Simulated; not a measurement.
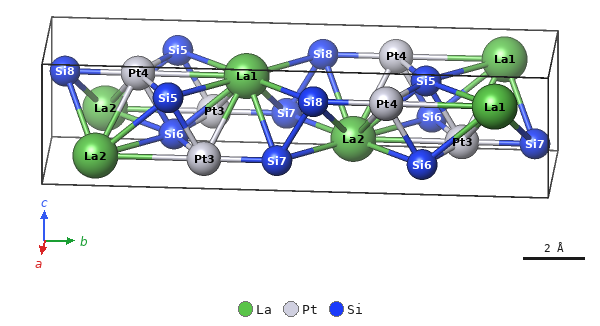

*The input geometry (ball-and-stick view of the cell 2 times as large as that of the calculation, set on its symmetry axes, seen at an oblique angle; atoms are numbered from 1 in the order of the input). An atom can appear more than once, as a periodic image.*

Single-point calculation of LaPtSi₂

- system: LaPtSi₂ (8 atoms in the cell)
- method: DFT, PBEsol, plane waves, PAW, no spin polarisation

The structure derives from a Materials Project entry. Figures and captions count atoms from 1; the log counts them from 0 in places.

**What the program printed**
```
basis.fft_grid_basis auto: the FFT boxes are laid along the combinations [[1, 1, 0], [0, 1, 0], [0, 0, 1]] of the cell's own vectors, 4.316, 8.654 and 4.246 Å long. The dense box has 30×60×30 points. Along the cell's own vectors, as sized, it would have 60×60×30, 2.00 times as many. Of the 8 symmetry operations that the crystal satisfies within crystal.symmetry.tolerance (time reversal apart; of a slab, those that keep its plane) the dense box along the cell's own vectors carries 8, and the one as laid loses 4 of those. basis.fft_grid_basis: typed keeps the cell's own vectors: state it where this run's energies or levels are differenced outside the engine with another run's, or held beside a run that keeps those vectors.
Engine: dft, aarch64-unknown-linux-gnu
Pseudopotentials: kind: paw
Pseudopotential: La, paw, valence charge 11, recommended cutoff 420 eV (normal), La.paw
Pseudopotential: Pt, paw, valence charge 18, recommended cutoff 420 eV (normal), Pt.paw
Pseudopotential: Si, paw, valence charge 4, recommended cutoff 420 eV (normal), Si.paw
Functional definition: PBEsol
  exchange = pbesol_x
  correlation = pbesol_c
Crystal: 8 atoms, lattice volume = 153.575 Å³
Basis set: ecut = 420 eV, 2985 PW (Γ), FFT grids on a1+a2, a2, a3, exchange–correlation on 60×120×60 points (8 copies of the dense FFT grid, shifted against one another)
Bands: 45, of which v1, the nominal top of the filled ones, is band 37 counted from 1 (36 counted from 0)
Symmetry: 1 space group operations
k-points: 260 of 512 (time reversal used)
Non-local potential: La, projectors of the file, l = 0: 3, l = 1: 2, l = 2: 2, l = 3: 3
Non-local potential: Pt, projectors of the file, l = 0: 3, l = 1: 2, l = 2: 2, l = 3: 1
Non-local potential: Si, projectors of the file, l = 0: 2, l = 1: 2, l = 2: 2
PAW form: soft (Blöchl's): semilocal exchange-correlation on the pseudo side does not see the compensation charge
PAW frozen core: La, regenerated for the run's functional, and the local potential with it (the file was generated under x = pbe(κ = 0.804, μ = 0.2195149727645171), c = pbe(β = 0.06672455060314922))
PAW frozen core: Pt, regenerated for the run's functional, and the local potential with it (the file was generated under x = pbe(κ = 0.804, μ = 0.2195149727645171), c = pbe(β = 0.06672455060314922))
PAW frozen core: Si, regenerated for the run's functional, and the local potential with it (the file was generated under x = pbe(κ = 0.804, μ = 0.2195149727645171), c = pbe(β = 0.06672455060314922))
PAW one-centre angular grid: La, 590 points (default); XC on 64 Gauss nodes
PAW one-centre angular grid: Pt, 590 points (default); XC on 64 Gauss nodes
PAW one-centre angular grid: Si, 110 points (default); XC on 64 Gauss nodes
Initial density: superposition of atomic densities (neutral atoms: chi_scale 0, normalization atom), corrected by the library's trained network
Initial wavefunctions: pseudopotential atomic-orbital guess
Functional: x = pbesol(κ = 0.804, μ = 0.12345679012345678), c = pbesol(β = 0.046)
SCF iter   1: F=—  HF=-39584.880689 eV  |F-HF|=—  |Δ(HF+E_count)|=         —  Δρ=4.49e-3  dr2=4.68e-2  ethr=1.77e-3  ⟨swp⟩=7.1  Hψ=51109  notcnv=0  defer=30
preconditioner: auto → Kerker (q_TF=auto, 2.416 Å⁻¹)  [metal: Δε(μ)=0.032 eV  Ē_g=8.747 eV  σ=0.050 eV  W_gap=0.34  n_scr=44 (ndim 8)  ℏωp=22.0 eV  f_vac=0.000  D(μ)=3.21/eV (n_scr^D=18)]
SCF iter   2: F=—  HF=-39584.873534 eV  |F-HF|=—  |Δ(HF+E_count)|=   7.15e-3  Δρ=2.58e-3  dr2=1.48e-2  ethr=6.32e-5  ⟨swp⟩=3.0  Hψ=25525  notcnv=0  defer=772
SCF iter   3: F=—  HF=-39584.870064 eV  |F-HF|=—  |Δ(HF+E_count)|=   3.47e-3  Δρ=5.15e-4  dr2=9.04e-4  ethr=2.00e-5  ⟨swp⟩=2.0  Hψ=16647  notcnv=0  defer=772
SCF iter   4: F=—  HF=-39584.869860 eV  |F-HF|=—  |Δ(HF+E_count)|=   2.05e-4  Δρ=1.92e-4  dr2=7.18e-5  ethr=1.22e-6  ⟨swp⟩=2.0  Hψ=16203  notcnv=0  defer=772
SCF iter   5: F=—  HF=-39584.869874 eV  |F-HF|=—  |Δ(HF+E_count)|=   1.49e-5  Δρ=7.96e-5  dr2=1.60e-5  ethr=9.71e-8  ⟨swp⟩=2.0  Hψ=20418  notcnv=0  defer=772
SCF iter   6: F=—  HF=-39584.869872 eV  |F-HF|=—  |Δ(HF+E_count)|=   2.65e-6  Δρ=1.77e-5  dr2=8.42e-7  ethr=2.16e-8  ⟨swp⟩=2.0  Hψ=16285  notcnv=0  defer=772
SCF iter   7: F=-39584.869872 eV  HF=-39584.869872 eV  |F-HF|=4.60e-8  |Δ(HF+E_count)|=   8.78e-8  Δρ=3.67e-6  dr2=6.44e-8  ethr=1.35e-10  ⟨swp⟩=13.3  Hψ=63541  notcnv=0
SCF 1 converged in 7 iterations: F = -39584.869872 eV  dr2 = 6.44e-8
  greatest PAW one-centre occupation: 1.000 electrons in one spin orbital (limit 2), on the Pt atom at site 3 (counted from 0), in its partial waves of l = 0
```

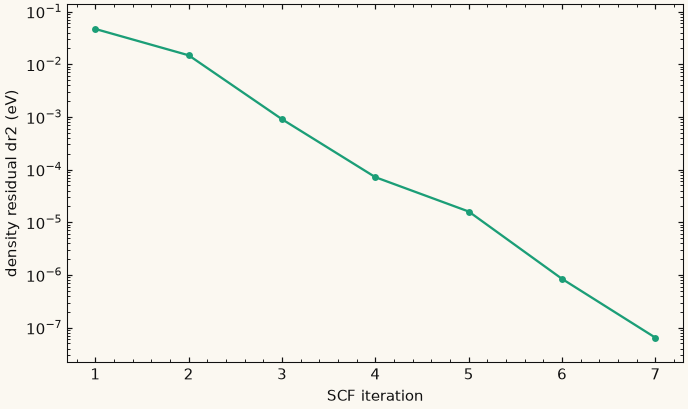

*Convergence of the self-consistent field: density residual dr2 against the SCF iteration.*

The residual falls at every step.

```
SCF converged after 7 iterations
Free energy (F): -39584.869872 eV
Harris-Foulkes:  -39584.869872 eV  (|F-HF|=4.60e-8)
Internal energy: -39584.865857 eV  (E = F + TS)
E sigma→0 (E₀):  -39584.867864 eV
Entropy (-TS):   -0.004015 eV (-0.502 meV/atom)
Fermi energy:    13.643703 eV
--- Per-component energies (eV) ---
  E_band       = -534.086959
  E_kinetic    = 1833.276680
  E_local      = -6500.327068  (includes V_loc(G=0)·N_el)
  E_nonlocal   = 695.437210
  E_hartree    = 2629.185714
  E_xc         = -1024.990739
  E_vxc        = -1098.397376  (∫ρ·V_xc dr)
  E_paw        = -31284.987323  (= ΣΔE_a)
  E_vpaw       = -722.441250  (= ΣTr[D̂ρ^β])
  E_aug_tail   = 0.000414  (compensation charges beyond the density's cutoff)
  E_ewald      = -5933.499970
  E_core_change = 1.039224  (= ΣΔE_core)
  E_smearing   = -0.004015  (= −TS)
  E_closure    = -0.000000  (closes the sum)
  Σ components = -39584.869872   (vs F -39584.869872, Δ=0.00e0)
--- Forces (eV/Å), atoms counted from 1 ---
  atom   1  La    -0.00000007    -0.00001838     0.00000012
  atom   2  La     0.00000013     0.00001509    -0.00000008
  atom   3  Pt    -0.00000009    -0.00133325     0.00000011
  atom   4  Pt    -0.00000000     0.00133289    -0.00000012
  atom   5  Si    -0.00000002    -0.00048872     0.00000001
  atom   6  Si    -0.00000001     0.00048747    -0.00000007
  atom   7  Si     0.00000003    -0.00011443    -0.00000006
  atom   8  Si    -0.00000008     0.00011502     0.00000006
  max |Σ_I F_I| component: 4.31e-6 eV/Å
--- Stress (GPa, compression-positive) ---
       -0.006512       0.000000       0.000000
        0.000000       0.012179      -0.000000
        0.000000      -0.000000      -0.009572
  P = ⅓ Tr σ = -0.0013 GPa (-0.013 kbar)
--- Band table (eV; the first three rows and the last of 260) ---
  k-point 0: bands = ["-85.5609", "-85.5609", "-39.7626", "-39.7588", "-39.7509", "-39.7494", "-39.7480", "-39.7466", "-18.4901", "-18.4643", "-2.7058", "-2.2729", "-2.2285", "-2.1727", "-2.1717", "-2.0946", "2.4180", "4.3324", "5.9550", "6.6172", "7.6893", "7.6950", "7.8210", "8.1376", "9.1775", "9.3582", "9.5369", "9.5800", "9.8946", "10.8828", "11.4399", "11.7718", "12.1243", "12.4222", "12.7225", "12.9008", "13.7946", "14.4422", "15.0866", "15.5244", "15.5256", "15.6546", "15.6734", "15.7214", "15.8299"]
  k-point 1: bands = ["-85.5609", "-85.5609", "-39.7624", "-39.7590", "-39.7508", "-39.7494", "-39.7481", "-39.7468", "-18.4865", "-18.4626", "-2.6772", "-2.3048", "-2.2227", "-2.2009", "-2.1702", "-2.1638", "2.5712", "4.4035", "5.8373", "6.6833", "7.6559", "7.7106", "7.9691", "8.2168", "9.0852", "9.3081", "9.5340", "9.5627", "9.9443", "10.2178", "11.5697", "11.6796", "11.8800", "12.2869", "13.1791", "13.4194", "13.5944", "14.7472", "14.8975", "15.2560", "15.3082", "15.3443", "15.4144", "15.8447", "15.9461"]
  k-point 2: bands = ["-85.5609", "-85.5609", "-39.7621", "-39.7595", "-39.7505", "-39.7494", "-39.7484", "-39.7475", "-18.4772", "-18.4590", "-2.6037", "-2.4138", "-2.3181", "-2.2392", "-2.2076", "-2.1674", "2.9871", "4.6237", "5.4432", "6.7327", "7.7220", "7.7889", "8.2941", "8.4148", "8.8427", "9.1701", "9.5054", "9.5490", "9.5726", "10.0218", "10.8658", "11.7054", "12.0403", "12.1272", "12.9982", "13.4304", "14.1295", "14.4584", "14.8076", "14.8628", "15.0168", "15.5583", "15.6583", "15.8950", "15.9702"]
  k-point 259: bands = ["-85.5609", "-85.5609", "-39.7609", "-39.7609", "-39.7494", "-39.7494", "-39.7489", "-39.7489", "-18.4589", "-18.4589", "-2.6238", "-2.6238", "-2.3048", "-2.3048", "-2.1747", "-2.1747", "4.2120", "4.2120", "5.6318", "5.6318", "8.1710", "8.1710", "8.3323", "8.3324", "8.9132", "8.9132", "9.5320", "9.5320", "9.8642", "9.8642", "10.8212", "10.8212", "12.1803", "12.1803", "12.1888", "12.1888", "14.1842", "14.1842", "14.9741", "14.9741", "15.4026", "15.4026", "16.0069", "16.0070", "16.1117"]
```

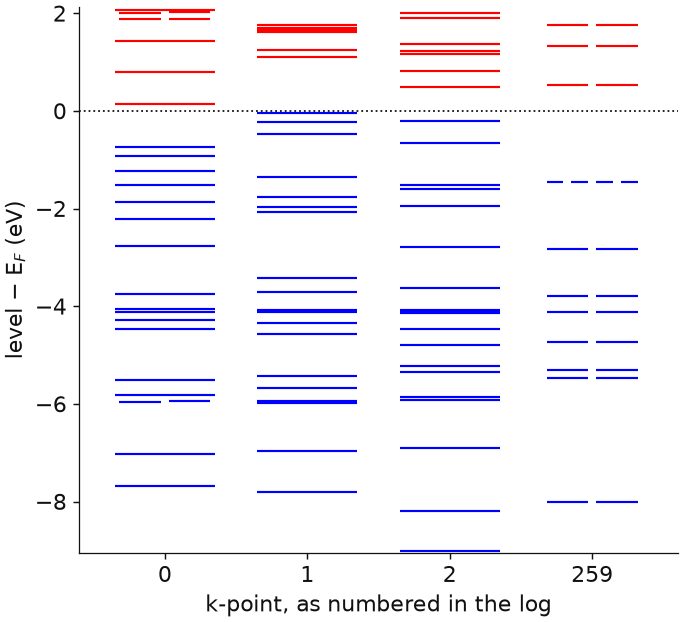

*Kohn–Sham levels near the Fermi level (dotted) at the few k-points that the log prints; levels within 0.02 eV of each other stand side by side.*

The system is metallic on the full mesh.

This output came from the following input.

**Input**
```yaml
crystal:
  lattice:
    - [2.1578886921, -8.3810229881, 0.0]
    - [2.1578886921, 8.3810229881, 0.0]
    - [0.0, 0.0, 4.245844525]
  atoms:
    - { symbol: La, position: [0.1054739338, 0.8945260662, 0.75] }
    - { symbol: La, position: [0.8945260662, 0.1054739338, 0.25] }
    - { symbol: Pt, position: [0.6801258616, 0.3198741384, 0.25] }
    - { symbol: Pt, position: [0.3198741384, 0.6801258616, 0.75] }
    - { symbol: Si, position: [0.7509557797, 0.2490442203, 0.75] }
    - { symbol: Si, position: [0.2490442203, 0.7509557797, 0.25] }
    - { symbol: Si, position: [0.5359308884, 0.4640691116, 0.25] }
    - { symbol: Si, position: [0.4640691116, 0.5359308884, 0.75] }
  symmetry: { detect: false }
basis:
  ecutwfc: 420
kpoints:
  mp_grid: { grid: [8, 8, 8] }
hamiltonian:
  xc: pbesol
scf:
  occupations: { method: gaussian, width: 0.05 }
output:
  forces: true
  eigenvalues: true
  stress: true
```

Run as:
```bash
dft run input.yaml --threads 8 --pin off --max-ram 14336MiB --backend cpu --events-out ev --progress --plain --runs-dir out
```

**Key numbers**

- outcome: converged
- space group (tolerance 0.01 Å): Cmcm (63)
- electrons treated: 74
- free energy: −39584.8699 eV
- Fermi energy: 13.644 eV
- gap on the k-point mesh: none (metallic)
- pressure: 0.00 GPa
- largest force (length of the vector): 0.001 eV/Å
- hardware: 8 threads of Arm Neoverse V1, 24 GiB of memory available, shared host
- wall time: 31 s (CPU time 4 min)
- peak memory: 1.5 GiB

**Remarks**

Settings chosen away from the usual ones: crystal.symmetry set to {"detect": false}. Spin–orbit coupling is left out, which matters for Pt.
